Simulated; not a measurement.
## Energy of Ti along a strain of the cell

System: Ti (P6/mmm, 3 atoms in the cell).
Method: DFT PBEsol, scalar-relativistic, plane waves, PAW, PAW set soft_1, no spin polarisation.

The 6 runs differ only in the geometry, by a strain of the cell at fixed fractional positions. Against run 4, the strain is εxx = 0.13 η, εyy = 0.13 η and εzz = η. The structure derives from a Materials Project entry.

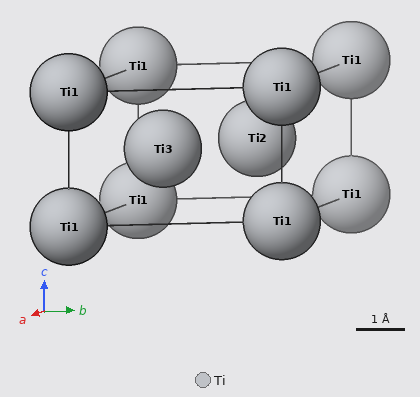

Figure 1. The structure of run 4 (spheres-only view of the cell of the calculation, seen slightly off an axis; atoms are numbered from 1 in the order of the input). An atom can appear more than once, as a periodic image.

**Input of run 4**
```yaml
crystal:
  lattice:
    - [4.5962, 0.0, 0.0]
    - [-2.2981, 3.9804259609, 0.0]
    - [0.0, 0.0, 2.8655]
  atoms:
    - { symbol: Ti, position: [0.0, 0.0, 0.0] }
    - { symbol: Ti, position: [0.3333333333, 0.6666666667, 0.5] }
    - { symbol: Ti, position: [0.6666666667, 0.3333333333, 0.5] }
basis:
  ecutwfc: 520.0
kpoints:
  mp_grid: { grid: [12, 12, 14] }
hamiltonian:
  xc: pbesol
  pseudopotentials: { kind: paw, paw: { folder: soft_1 } }
scf:
  occupations: { method: gaussian, width: 0.15 }
output:
  forces: true
  stress: true
  eigenvalues: true
```

Command:
```bash
dft run input.yaml --threads 2 --pin off --max-ram 4096MiB --backend cpu --events-out ev --progress --plain --runs-dir out
```

Run 5 differs from it as follows:
```diff
-    - [4.5962, 0.0, 0.0]
-    - [-2.2981, 3.9804259609, 0.0]
-    - [0.0, 0.0, 2.8655]
+    - [4.6233, 0.0, 0.0]
+    - [-2.31165, 4.0038952493, 0.0]
+    - [0.0, 0.0, 2.9998]
```

**Results, with one run withheld**

```tsv
run	strain parameter η (%)	free energy per atom, from the lowest run given (meV)	pressure (GPa)
1	−14.0637	196.75	19.59
2	−9.3770	64.44	9.11
3	−4.6868	0.00	0.27
4	0.0000	12.36	−6.44
5	4.6868	?	?
6	9.3736	198.80	−14.78
```

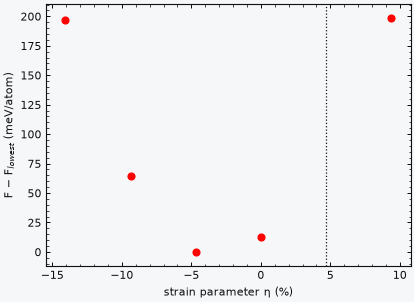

Figure 2. Free energy per atom of the runs given; the dotted line marks run 5.

Fit the runs given and predict run 5.

A cubic polynomial in the coordinate, fitted to the 5 runs given, misses them by at most 2.80 meV per atom. With x = η + 3.7508, it reads F = −0.72627 − 2.3476 x + 1.504 x² − 0.012644 x³ (meV per atom). At run 5 it gives 78.94 meV per atom, and the run itself gives 84.17. The fit has its minimum at η = −2.9625 %. The fit misses that run by 5.23 meV per atom.

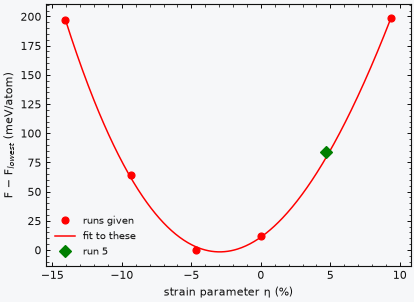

Figure 3. The fit and the withheld run.

**Output, shortened to warnings, some set-up lines, iterations and results (run 5)**
```
Warning: [file] the record states the generating functional pbe (its physics header spells it `PBE`), which answers neither for hamiltonian.xc's functional nor for the pbesol family's — results may be inconsistent (PPs are generated against a specific XC)
Basis set: ecut = 520 eV, 1493 PW (Γ), exchange–correlation on 72×72×48 points (8 copies of the dense FFT grid, shifted against one another)
Symmetry: 24 space group operations
k-points: 152 of 2016
Initial density: superposition of atomic densities (chi_scale 0.1, normalization cell)
[...]
SCF iter   1: F=—  HF=-7422.301083 eV  |F-HF|=—  |Δ(HF+E_count)|=         —  Δρ=6.59e-2  dr2=2.86e0  ethr=3.10e-3  ⟨swp⟩=3.0  Hψ=11256  notcnv=0
SCF iter   2: F=—  HF=-7421.671344 eV  |F-HF|=—  |Δ(HF+E_count)|=   6.30e-1  Δρ=3.20e-2  dr2=7.74e-1  ethr=3.10e-3  ⟨swp⟩=2.5  Hψ=6404  notcnv=0
SCF iter   3: F=—  HF=-7421.482702 eV  |F-HF|=—  |Δ(HF+E_count)|=   1.89e-1  Δρ=5.89e-3  dr2=3.10e-2  ethr=2.15e-3  ⟨swp⟩=2.2  Hψ=4869  notcnv=0
SCF iter   4: F=—  HF=-7421.482381 eV  |F-HF|=—  |Δ(HF+E_count)|=   3.21e-4  Δρ=1.33e-3  dr2=1.04e-3  ethr=8.61e-5  ⟨swp⟩=1.9  Hψ=4703  notcnv=0
SCF iter   5: F=—  HF=-7421.482385 eV  |F-HF|=—  |Δ(HF+E_count)|=   3.86e-6  Δρ=2.94e-4  dr2=3.92e-5  ethr=2.88e-6  ⟨swp⟩=2.0  Hψ=4524  notcnv=0
SCF iter   6: F=—  HF=-7421.482399 eV  |F-HF|=—  |Δ(HF+E_count)|=   1.34e-5  Δρ=1.11e-4  dr2=1.29e-5  ethr=1.09e-7  ⟨swp⟩=2.1  Hψ=5866  notcnv=0
SCF iter   7: F=—  HF=-7421.482398 eV  |F-HF|=—  |Δ(HF+E_count)|=   2.21e-7  Δρ=3.68e-5  dr2=1.31e-6  ethr=3.58e-8  ⟨swp⟩=2.0  Hψ=3919  notcnv=0
SCF iter   8: F=-7421.482398 eV  HF=-7421.482398 eV  |F-HF|=4.83e-8  |Δ(HF+E_count)|=   1.03e-7  Δρ=7.34e-6  dr2=5.11e-8  ethr=2.78e-10  ⟨swp⟩=3.1  Hψ=11162  notcnv=0
SCF 1 converged in 8 iterations: F = -7421.482398 eV  dr2 = 5.11e-8
SCF converged after 8 iterations
Free energy (F): -7421.482398 eV
Harris-Foulkes:  -7421.482398 eV  (|F-HF|=4.83e-8)
Internal energy: -7421.446136 eV  (E = F + TS)
E sigma→0 (E₀):  -7421.464267 eV
Entropy (-TS):   -0.036262 eV (-12.087 meV/atom)
Fermi energy:    12.112865 eV
--- Per-component energies (eV) ---
  E_band       = -514.820553
  E_kinetic    = 837.490267
  E_local      = -2740.862391  (includes V_loc(G=0)·N_el)
  E_nonlocal   = 185.178154
  E_hartree    = 1077.261115
  E_xc         = -343.359330
  E_vxc        = -431.762442  (∫ρ·V_xc dr)
  E_paw        = -3050.981408  (= ΣΔE_a)
  E_vpaw       = -519.382634  (= ΣTr[D̂ρ^β])
  E_aug_tail   = -0.000086  (compensation charges beyond the density's cutoff)
  E_ewald      = -3386.590610
  E_core_change = 0.418154  (= ΣΔE_core)
  E_smearing   = -0.036262  (= −TS)
  E_closure    = 0.000000  (closes the sum)
  Σ components = -7421.482398   (vs F -7421.482398, Δ=0.00e0)
--- Forces (eV/Å), atoms counted from 1 ---
  atom   1  Ti     0.00000000    -0.00000000     0.00000000
  atom   2  Ti    -0.00000000     0.00000000     0.00000000
  atom   3  Ti    -0.00000000    -0.00000000     0.00000000
  max |Σ_I F_I| component: 5.55e-17 eV/Å
--- Stress (GPa, compression-positive) ---
       -8.924176      -0.000000      -0.000000
       -0.000000      -8.924176      -0.000000
       -0.000000      -0.000000     -16.180235
  P = ⅓ Tr σ = -11.3429 GPa (-113.429 kbar)
```

The program warns: the PAW datasets were made with another functional.

Timing: 6 timed runs behind this (PBEsol single point; inputs of 3 atoms) took 3 to 4.6 s of wall time each (median 3.8 s), on 2 threads of Intel Xeon 6975P-C (Granite Rapids). The hosts were shared with other jobs. The program was a development build.
